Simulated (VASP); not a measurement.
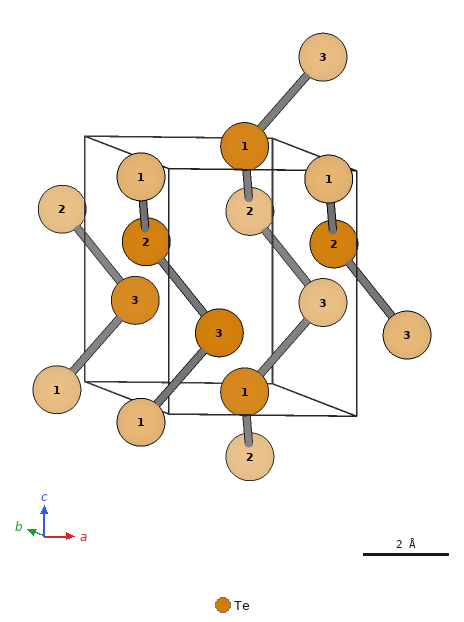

**Figure 1.** The structure (ball-and-stick view of the cell of the calculation, seen at an oblique angle; neighbours outside the cell are drawn fainter; atoms are numbered from 1 in the order of the input). An atom can appear more than once, as a periodic image.

Run report: Te, band-structure run

System: Te (3 atoms in the cell).
Method: Kohn-Sham DFT of a periodic cell, r2SCAN, VASP PAW PBE potentials, recommended, no spin polarisation (VASP 6.6.1).

The structure derives from an entry of the Crystallography Open Database.

### INCAR
```
SYSTEM = Te
  ALGO = Normal
  EDIFF = 1E-6
  ENCUT = 520
  ISIF = 2
  ISMEAR = 0
  LASPH = .TRUE.
  LCHARG = .FALSE.
  LMIXTAU = .TRUE.
  LREAL = .FALSE.
  LWAVE = .FALSE.
  METAGGA = R2SCAN
  NELM = 100
  PREC = Accurate
  SIGMA = 0.02
```

### KPOINTS
```
k-points
0
G
  8 8 6
  0 0 0
```

### KPOINTS_OPT
```
path GMKGALHA,LM,KH
10
line-mode
reciprocal
 0.0000000000  0.0000000000  0.0000000000  G
 0.5000000000  0.0000000000  0.0000000000  M

 0.5000000000  0.0000000000  0.0000000000  M
 0.3333333333  0.3333333333  0.0000000000  K

 0.3333333333  0.3333333333  0.0000000000  K
 0.0000000000  0.0000000000  0.0000000000  G

 0.0000000000  0.0000000000  0.0000000000  G
 0.0000000000  0.0000000000  0.5000000000  A

 0.0000000000  0.0000000000  0.5000000000  A
 0.5000000000  0.0000000000  0.5000000000  L

 0.5000000000  0.0000000000  0.5000000000  L
 0.3333333333  0.3333333333  0.5000000000  H

 0.3333333333  0.3333333333  0.5000000000  H
 0.0000000000  0.0000000000  0.5000000000  A

 0.5000000000  0.0000000000  0.5000000000  L
 0.5000000000  0.0000000000  0.0000000000  M

 0.3333333333  0.3333333333  0.0000000000  K
 0.3333333333  0.3333333333  0.5000000000  H
```

### POSCAR
```
Te
1.0
    4.4540000000      0.0000000000      0.0000000000
   -2.2270000000      3.8572771485      0.0000000000
    0.0000000000      0.0000000000      5.9240000000
Te
3
Direct
    0.7310000000      0.7310000000      0.0000000000
    0.0000000000      0.2690000000      0.6666666667
    0.2690000000      0.0000000000      0.3333333333
```

Machine: 1 thread of AMD EPYC (Zen 4), 64 GiB of memory available, shared host.

Command:
```bash
cat potpaw_PBE.64/Te/POTCAR > POTCAR
mpirun -np 1 vasp_std > vasp.out
```

### OSZICAR
```
N       E                     dE             d eps       ncg     rms          rms(c)
DAV:   1     0.962272475716E+01    0.96227E+01   -0.67479E+03  1300   0.114E+03
DAV:   2    -0.739207225974E+02   -0.83543E+02   -0.80244E+02  1751   0.159E+02
DAV:   3    -0.792116007668E+02   -0.52909E+01   -0.52499E+01  1575   0.457E+01
DAV:   4    -0.792921067482E+02   -0.80506E-01   -0.80450E-01  1534   0.685E+00
DAV:   5    -0.792936750573E+02   -0.15683E-02   -0.15683E-02  1541   0.967E-01    0.101E+01
DAV:   6    -0.769905048232E+02    0.23032E+01   -0.23885E-01  1310   0.487E+00    0.759E+00
DAV:   7    -0.748268662370E+02    0.21636E+01   -0.12765E+00  1310   0.728E+00    0.557E+00
DAV:   8    -0.761343974237E+02   -0.13075E+01   -0.58677E-01  1300   0.603E+00    0.400E-01
DAV:   9    -0.761946406006E+02   -0.60243E-01   -0.81887E-02  1315   0.243E+00    0.267E-01
DAV:  10    -0.762226239569E+02   -0.27983E-01   -0.90740E-03  1345   0.844E-01    0.282E-01
DAV:  11    -0.762234162586E+02   -0.79230E-03   -0.53078E-04  1470   0.235E-01    0.315E-01
DAV:  12    -0.762200340889E+02    0.33822E-02   -0.10948E-03  1310   0.371E-01    0.194E-01
DAV:  13    -0.762237399389E+02   -0.37059E-02   -0.34972E-03  1300   0.666E-01    0.918E-02
DAV:  14    -0.762241855697E+02   -0.44563E-03   -0.15873E-04  1310   0.129E-01    0.731E-02
DAV:  15    -0.762241646007E+02    0.20969E-04   -0.14753E-05  1486   0.372E-02    0.651E-02
DAV:  16    -0.762242098859E+02   -0.45285E-04   -0.56084E-06  1310   0.268E-02    0.629E-02
DAV:  17    -0.762241019653E+02    0.10792E-03   -0.22643E-05  1300   0.421E-02    0.237E-02
DAV:  18    -0.762242316089E+02   -0.12964E-03   -0.40838E-05  1300   0.663E-02    0.779E-03
DAV:  19    -0.762242510310E+02   -0.19422E-04   -0.75175E-06  1315   0.301E-02    0.288E-03
DAV:  20    -0.762242531652E+02   -0.21343E-05   -0.35406E-07   670   0.465E-03    0.200E-03
DAV:  21    -0.762242532995E+02   -0.13424E-06   -0.26607E-07   655   0.688E-03
   1 F= -.76224253E+02 E0= -.76224253E+02  d E =-.219079E-14
       N       E                     dE             ncg
DAV:   1     0.482406407144E+04   -0.10927E+05     1300
DAV:   2     0.341638463594E+03   -0.44824E+04     1780
DAV:   3     0.454597939386E+02   -0.29618E+03     1573
DAV:   4     0.402313617903E+02   -0.52284E+01     1549
DAV:   5     0.401323711061E+02   -0.98991E-01     1681
DAV:   6     0.401289945895E+02   -0.33765E-02     1807
DAV:   7     0.401289609691E+02   -0.33620E-04     1581
DAV:   8     0.401289595162E+02   -0.14529E-05     1055
DAV:   9     0.401289594289E+02   -0.87249E-07      860
       N       E                     dE             ncg
DAV:   1     0.760846027244E+04   -0.16598E+05     1040
DAV:   2     0.420803869548E+04   -0.34004E+04     1364
DAV:   3     0.399141165500E+04   -0.21663E+03     1220
DAV:   4     0.398746663355E+04   -0.39450E+01     1376
DAV:   5     0.398739943824E+04   -0.67195E-01     1246
DAV:   6     0.398739641462E+04   -0.30236E-02     1578
DAV:   7     0.398739640165E+04   -0.12972E-04     1148
DAV:   8     0.398739640117E+04   -0.48000E-06      871
```

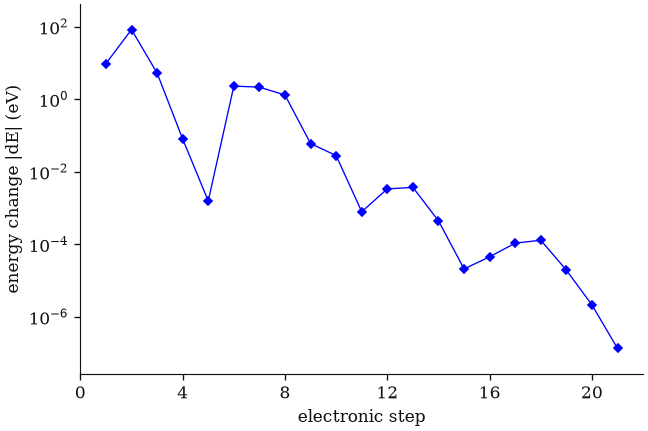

**Figure 2.** Convergence of the self-consistent field: energy change |dE| against the electronic step. It takes 21 electronic steps. The density is held fixed in the first few steps, and dE rises again when its update begins.

### Parts of OUTCAR
```
SYSTEM = Te
   EDIFF = 1E-6
   ENCUT = 520
   ISIF = 2
   ISMEAR = 0
   LASPH = .TRUE.
   LREAL = .FALSE.
   METAGGA = R2SCAN
   NELM = 100
   PREC = Accurate

 ion  position               nearest neighbor table
   1  0.731  0.731  0.000-   3 2.86   2 2.86   3 3.47   2 3.47   2 3.47   3 3.47
   2  0.000  0.269  0.667-   1 2.86   3 2.86   1 3.47   1 3.47   3 3.47   3 3.47
   3  0.269  0.000  0.333-   1 2.86   2 2.86   1 3.47   1 3.47   2 3.47   2 3.47

  LATTYP: Found a hexagonal cell.
 ALAT       =     4.4540000000
 C/A-ratio  =     1.3300404131

  Lattice vectors:

 A1 = (   4.4540000000,   0.0000000000,   0.0000000000)
 A2 = (  -2.2270000000,   3.8572771485,   0.0000000000)
 A3 = (   0.0000000000,   0.0000000000,   5.9240000000)

Analysis of symmetry for initial positions (statically):
=====================================================================
 Subroutine PRICEL returns:
 Original cell was already a primitive cell.

 Routine SETGRP: Setting up the symmetry group for a
 hexagonal supercell.

 Subroutine GETGRP returns: Found  6 space group operations
 (whereof  2 operations were pure point group operations)
 out of a pool of 24 trial point group operations.

The static configuration has the point symmetry C_2 .
 The point group associated with its full space group is D_3 .

Analysis of symmetry for dynamics (positions and initial velocities):
=====================================================================
 Subroutine PRICEL returns:
 Original cell was already a primitive cell.

 Routine SETGRP: Setting up the symmetry group for a
 hexagonal supercell.

 Subroutine GETGRP returns: Found  6 space group operations
 (whereof  2 operations were pure point group operations)
 out of a pool of 24 trial point group operations.

The dynamic configuration has the point symmetry C_2 .
 The point group associated with its full space group is D_3 .

 Subroutine INISYM returns: Found  6 space group operations
 (whereof  2 operations are pure point group operations),
 and found     1 'primitive' translations

----------------------------------------------------------------------------------------

                                     Primitive cell

  volume of cell :     101.7762

  direct lattice vectors                    reciprocal lattice vectors
     4.454000000  0.000000000  0.000000000     0.224517288  0.129625117  0.000000000
    -2.227000000  3.857277149  0.000000000     0.000000000  0.259250233  0.000000000
     0.000000000  0.000000000  5.924000000     0.000000000  0.000000000  0.168804862

  length of vectors
     4.454000000  4.454000000  5.924000000     0.259250233  0.259250233  0.168804862

  position of ions in fractional coordinates (direct lattice)
     0.731000000  0.731000000  0.000000000
     0.000000000  0.269000000  0.666666667
     0.269000000  0.000000000  0.333333333

  ion indices of the primitive-cell ions
   primitive index   ion index
                 1           1
                 2           2
                 3           3

----------------------------------------------------------------------------------------

 KPOINTS: k-points

Automatic generation of k-mesh.
 Grid dimensions read from file:
 generate k-points for:    8    8    6

 Generating k-lattice:

  Cartesian coordinates                     Fractional coordinates (reciprocal lattice)
     0.028064661  0.016203140  0.000000000     0.125000000  0.000000000  0.000000000
     0.000000000  0.032406279  0.000000000     0.000000000  0.125000000  0.000000000
     0.000000000  0.000000000  0.028134144     0.000000000  0.000000000  0.166666667

  Length of vectors
     0.032406279  0.032406279  0.028134144

  Shift w.r.t. Gamma in fractional coordinates (k-lattice)
     0.000000000  0.000000000  0.000000000

 Subroutine IBZKPT returns following result:
 ===========================================

 Found     50 irreducible k-points:

 Following reciprocal coordinates:
            Coordinates               Weight
  0.000000  0.000000  0.000000      1.000000
  0.125000  0.000000  0.000000      6.000000
  0.250000  0.000000  0.000000      6.000000
  0.375000 -0.000000  0.000000      6.000000
  0.500000  0.000000  0.000000      3.000000
  0.125000  0.125000  0.000000      6.000000
  0.250000  0.125000  0.000000     12.000000
  0.375000  0.125000  0.000000     12.000000
  0.250000  0.250000  0.000000      6.000000
  0.375000  0.250000  0.000000      6.000000
  0.000000  0.000000  0.166667      2.000000
  0.125000  0.000000  0.166667      6.000000
  0.000000  0.125000  0.166667      6.000000
  0.250000  0.000000  0.166667      6.000000
  0.000000  0.250000  0.166667      6.000000
  0.375000 -0.000000  0.166667      6.000000
  0.000000  0.375000  0.166667      6.000000
  0.500000  0.000000  0.166667      6.000000
  0.125000  0.125000  0.166667     12.000000
  0.250000  0.125000  0.166667     12.000000
 -0.125000  0.375000  0.166667     12.000000
  0.375000  0.125000  0.166667     12.000000
 -0.125000  0.500000  0.166667     12.000000
  0.250000  0.250000  0.166667     12.000000
 [... further k-points ...]
   k-points           NKPTS =     50   k-points in BZ     NKDIM =     50   number of bands    NBANDS=     13
   number of dos      NEDOS =    301   number of ions     NIONS =      3
   total plane-waves  NPLWV =  62208
   dimension x,y,z NGX =    36 NGY =   36 NGZ =   48
   dimension x,y,z NGXF=    72 NGYF=   72 NGZF=   96
   ions per type =               3
   NGX,Y,Z   is equivalent  to a cutoff of  13.44, 13.44, 13.47 a.u.
   NGXF,Y,Z  is equivalent  to a cutoff of  26.87, 26.87, 26.94 a.u.
 SYSTEM =  Te
   PREC   = accura    normal or accurate (medium, high low for compatibility)
   ISTART =      0    job   : 0-new  1-cont  2-samecut
   ICHARG =      2    charge: 1-file 2-atom 10-const
   ISPIN  =      1    spin polarized calculation?
   LNONCOLLINEAR =      F non collinear calculations
   LSORBIT =      F    spin-orbit coupling
   LASPH  =      T    aspherical Exc in radial PAW
   ENCUT  =  520.0 eV  38.22 Ry    6.18 a.u.   8.28  8.28 11.01*2*pi/ulx,y,z
   NELM   =    100;   NELMIN=  2; NELMDL= -5     # of ELM steps
   EDIFF  = 0.1E-05   stopping-criterion for ELM
   LREAL  =      F    real-space projection
   EDIFFG = 0.1E-04   stopping-criterion for IOM
   NSW    =      0    number of steps for IOM
   IBRION =     -1    ionic relax: 0-MD 1-quasi-New 2-CG
   NFREE  =      0    steps in history (QN), initial steepest desc. (CG)
   ISIF   =      2    stress and relaxation
   ISYM   =      2    0-nonsym 1-usesym 2-fastsym
   POTIM  = 0.5000    time-step for ionic-motion
   TEBEG  =    0.0;   TEEND  =   0.0 temperature during run
   PSTRESS=    0.0 pullay stress
   NELECT =      18.0000    total number of electrons
   NUPDOWN=      -1.0000    fix difference up-down
   EMIN   =  10.00;   EMAX   =-10.00  energy-range for DOS
   EFERMI =   0.00;   METHOD = LEGACY
   ISMEAR =     0;   SIGMA  =   0.02  broadening in eV -4-tet -1-fermi 0-gaus
   EFERMI_NEDOS =   21; number of points for ismear=-14 and -15
   IALGO  =     38    algorithm
   IMIX   =      4    mixing-type and parameters
     AMIX     =   0.40;   BMIX     =  1.00
     AMIX_MAG =   1.60;   BMIX_MAG =  1.00
  volume/ion in A,a.u.               =      33.93       228.94
  Fermi-wavevector in a.u.,A,eV,Ry     =   0.918933  1.736531 11.489263  0.844437
  Thomas-Fermi vector in A             =   2.044070
   LORBIT       =      0    0 simple, 1 ext, 2 COOP (PROOUT), +10 PAW based schemes
   METAGGA = R2SCAN    functional components
   LHFCALC =     F    Hartree Fock is set to
   AEXX    =    0.0000 exact exchange contribution
   IVDW    =     0    specifies the selected vdW correction
   LEPSILON=     F    determine dielectric tensor
   LRPA    =     F    only Hartree local field effects (RPA)
 non-spin polarized calculation
 Gauss-broadening in eV      SIGMA  =   0.02
  energy-cutoff  :      520.00
  volume of cell :      101.78
 maximum number of plane-waves:      2766
 NGX is ok and might be reduce to    36
   NGX = 17   NGY = 17   NGZ = 23

 number of electron      17.9999999 magnetization

 Free energy of the ion-electron system (eV)
  ---------------------------------------------------
  ext. energy  EPLUGINS =         0.00000000
  ---------------------------------------------------
  free energy    TOTEN  =       -76.22425330 eV

  energy without entropy =      -76.22425330  energy(sigma->0) =      -76.22425330

 E-fermi :   5.9135     XC(G=0):  -9.5014     alpha+bet :-10.5661

 val. band max:        5.8132422434   @ k =   0.3750   0.2500   0.5000
 cond. band min:       6.3486870931   @ k =   0.0000   0.0000   0.5000
 fundamental gap:      0.5354448497
 Fermi energy:         5.9134644839

 k-point     1 :       0.0000    0.0000    0.0000
  band No.  band energies     occupation
      1      -8.3724      2.00000
      2      -4.8516      2.00000
      3      -4.8516      2.00000
      4       2.5769      2.00000
      5       2.9555      2.00000
      6       2.9555      2.00000
      7       4.0576      2.00000
      8       4.0576      2.00000
      9       4.8778      2.00000
     10       6.9241      0.00000
     11       6.9241      0.00000
     12       7.5644      0.00000
     13      11.1567      0.00000

 k-point     2 :       0.1250    0.0000    0.0000
  band No.  band energies     occupation
      1      -8.2609      2.00000
      2      -4.8858      2.00000
      3      -4.8192      2.00000
      4       1.8352      2.00000
      5       2.4304      2.00000
      6       2.6758      2.00000
      7       4.3927      2.00000
      8       4.6848      2.00000
      9       5.0868      2.00000
     10       6.6712      0.00000
     11       6.8601      0.00000
     12       7.4228      0.00000
     13      10.8246      0.00000

 k-point     3 :       0.2500    0.0000    0.0000
  band No.  band energies     occupation
      1      -7.9462      2.00000
      2      -5.0527      2.00000
      3      -4.7330      2.00000
      4       0.9913      2.00000
      5       1.7622      2.00000
      6       2.2400      2.00000
      7       4.2085      2.00000
      8       4.7794      2.00000
      9       4.9164      2.00000
     10       6.7942      0.00000
     11       7.0301      0.00000
     12       7.8657      0.00000
     13       9.9466      0.00000

 k-point     4 :       0.3750   -0.0000    0.0000
  band No.  band energies     occupation
      1      -7.5157      2.00000
      2      -5.4021      2.00000
      3      -4.6361      2.00000
      4       0.7119      2.00000
      5       1.3050      2.00000
      6       1.9533      2.00000
      7       2.9583      2.00000
      8       4.7782      2.00000
      9       4.9377      2.00000
     10       6.8034      0.00000
     11       6.9323      0.00000
     12       9.1715      0.00000
     13       9.3002      0.00000

 k-point     5 :       0.5000    0.0000    0.0000
  band No.  band energies     occupation
      1      -7.2592      2.00000
      2      -5.6463      2.00000
      3      -4.5926      2.00000
      4       0.7297      2.00000
      5       1.1973      2.00000
      6       2.0359      2.00000
      7       2.1582      2.00000
      8       4.7238      2.00000
      9       4.9414      2.00000
     10       6.8133      0.00000
     11       6.8719      0.00000
     12       9.0699      0.00000
     13       9.7796      0.00000

 [... the levels of 18 k-points are left out ...]

 k-point    24 :       0.2500    0.2500    0.1667
  band No.  band energies     occupation
      1      -7.2195      2.00000
      2      -5.6329      2.00000
      3      -4.6959      2.00000
      4       0.5581      2.00000
      5       1.2357      2.00000
      6       2.2136      2.00000
      7       2.5682      2.00000
      8       3.8281      2.00000
      9       4.5911      2.00000
     10       7.6288      0.00000
     11       8.0835      0.00000
     12       8.9956      0.00000
     13      10.7327      0.00000

 [... further k-points ...]

------------------------ aborting loop because EDIFF is reached ----------------------------------------

  FORCE on cell =-STRESS in cart. coord.  units (eV):
  Direction    XX          YY          ZZ          XY          YZ          ZX
  --------------------------------------------------------------------------------------
  -------------------------------------------------------------------------------------
  Total        0.5581118      0.5581118      0.6193598      0.0000000      0.0000000      0.0000000
  in kB        8.7858885      8.7858885      9.7500648      0.0000000      0.0000000      0.0000000
  external PRESSURE =       9.1072806 kB  Pullay stress =       0.0000000 kB

 VOLUME and BASIS-vectors are now :
 -----------------------------------------------------------------------------
  energy-cutoff  :      520.00
  volume of cell :      101.78
      direct lattice vectors                 reciprocal lattice vectors
     4.454000000  0.000000000  0.000000000     0.224517288  0.129625117  0.000000000
    -2.227000000  3.857277149  0.000000000     0.000000000  0.259250233  0.000000000
     0.000000000  0.000000000  5.924000000     0.000000000  0.000000000  0.168804862

 POSITION                                       TOTAL-FORCE (eV/Angst)
 -----------------------------------------------------------------------------------
      1.62794      2.81967      0.00000         0.030243      0.052383      0.000000
     -0.59906      1.03761      3.94933         0.030243     -0.052383      0.000000
      1.19813      0.00000      1.97467        -0.060486     -0.000000      0.000000
 -----------------------------------------------------------------------------------
    total drift:                                0.000000      0.000000      0.000000

  FREE ENERGIE OF THE ION-ELECTRON SYSTEM (eV)
  ---------------------------------------------------
  free  energy   TOTEN  =       -76.2242532995 eV

  energy  without entropy=      -76.2242532995  energy(sigma->0) =      -76.22425330
```

### CONTCAR
```
Te
   1.00000000000000
     4.4539999999999997    0.0000000000000000    0.0000000000000000
    -2.2269999999999999    3.8572771485000001    0.0000000000000000
     0.0000000000000000    0.0000000000000000    5.9240000000000004
  Te
     3
Direct
     0.7310000000000016    0.7310000000000016    0.0000000000000000
     0.0000000000000000    0.2689999999999984    0.6666666667000030
     0.2689999999999984    0.0000000000000000    0.3333333332999970

  0.00000000E+00  0.00000000E+00  0.00000000E+00
  0.00000000E+00  0.00000000E+00  0.00000000E+00
  0.00000000E+00  0.00000000E+00  0.00000000E+00
```

### Key numbers

| quantity | value |
| --- | --- |
| outcome | converged |
| space group (tolerance 0.01 Å) | P3₁21 (152) |
| electrons treated | 18 |
| free energy | −76.2243 eV |
| gap on the k-point mesh | 0.54 eV |
| gap on the band path | 0.31 eV |
| pressure | 0.91 GPa |
| largest force (length of the vector) | 0.060 eV/Å |
| wall time | 7 min |
| peak memory | 0.26 GiB |
